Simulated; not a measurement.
## Electronic structure of Ge in real space

Input

```
crystal:
  lattice:
    - [4.0933312841, 0.0, 0.0]
    - [-2.0466656421, 3.5449288781, 0.0]
    - [0.0, 0.0, 13.1580134127]
  atoms:
    - { symbol: Ge, position: [0.0, 0.0, 0.401151028] }
    - { symbol: Ge, position: [0.0, 0.0, 0.598848972] }
    - { symbol: Ge, position: [0.0, 0.0, 0.901151028] }
    - { symbol: Ge, position: [0.0, 0.0, 0.098848972] }
    - { symbol: Ge, position: [0.3333333333, 0.6666666667, 0.3442031336] }
    - { symbol: Ge, position: [0.6666666667, 0.3333333333, 0.6557968664] }
    - { symbol: Ge, position: [0.6666666667, 0.3333333333, 0.8442031336] }
    - { symbol: Ge, position: [0.3333333333, 0.6666666667, 0.1557968664] }
basis:
  ecutwfc: 420
kpoints:
  mp_grid: { grid: [15, 15, 4] }
hamiltonian:
  xc: pbe
scf:
  occupations: { method: gaussian, width: 0.15 }
output:
  forces: true
  stress: true
  eigenvalues: true
  write_density: true
  write_potential: true
  elf: true
  volumetric_format: npy
```

Command:

```sh
dft run input.yaml --threads 4 --pin off --max-ram 8192MiB --backend cpu --events-out ev --progress --plain --runs-dir out
```

Below, planes, directions and counts refer to the conventional cell (a = 4.09 Å, b = 4.09 Å, c = 13.16 Å, α = 90.00°, β = 90.00°, γ = 120.00°).

Space group P6₃/mmc; a structure from a database of computed crystals, not necessarily the ambient phase; changed on purpose from its base cell (shift of Ge1 along [0 0 1], its symmetry partners moved alike: -0.075 A in the relaxed cell; c/a of the conventional cell at fixed volume 3.2145); not relaxed (largest force 0.9 eV/Å).

Method: DFT PBE, scalar-relativistic, plane waves, PAW.

Core electrons are frozen (PAW), and the valence fields are smoothed inside the atomic spheres.

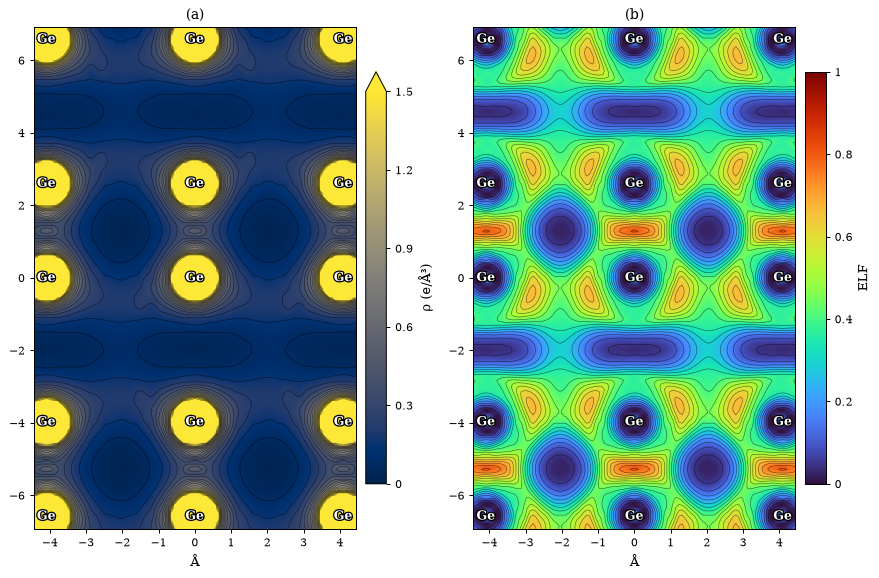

Figure 1. (a) valence electron density; (b) ELF on the (100) plane of the conventional cell.

**Describe what can be read from this map.**

- Atoms in the plane: Ge.
- Ge–Ge (2.60 Å): ρ at the midpoint is about 0.52 e/Å³, with its minimum of 0.34 e/Å³ about 1.1 Å from Ge; the ELF peaks at about 0.80 between the atoms.
- Between the atoms the lowest density in this plane is 0.03 e/Å³.

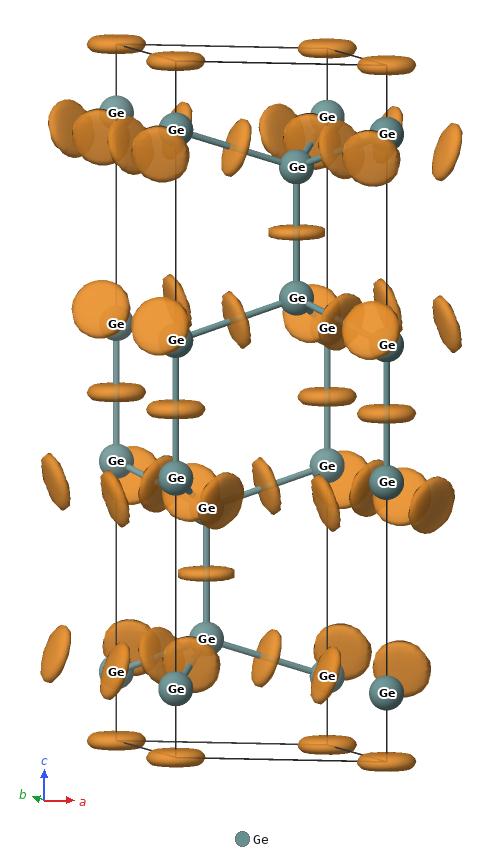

Figure 2. Isosurface of the electron localisation function at 0.7 (orange), seen at an oblique angle. Only the valence region is drawn (cores and ρ < 0.01 e/Å³ removed). Sticks mark near contacts.

**Identify the bonds, lone pairs and shells in this picture.**

At this value the surface marks out 16 regions between bonded Ge–Ge atoms, counted in one cell of 8 atoms. Regions shared between cells count once.


Ge–Ge (2.48 Å): the ELF peaks at about 0.80 between the atoms.

**Metal or insulator at this level of theory?**

It is gapless in this calculation (a metal or semimetal).

Timing: the PBE single point behind this (8 atoms in its input) took 16 s (wall time) on 4 threads of Arm Neoverse V2, with a peak memory of 1 GiB. The host was shared, and the program was a development build.
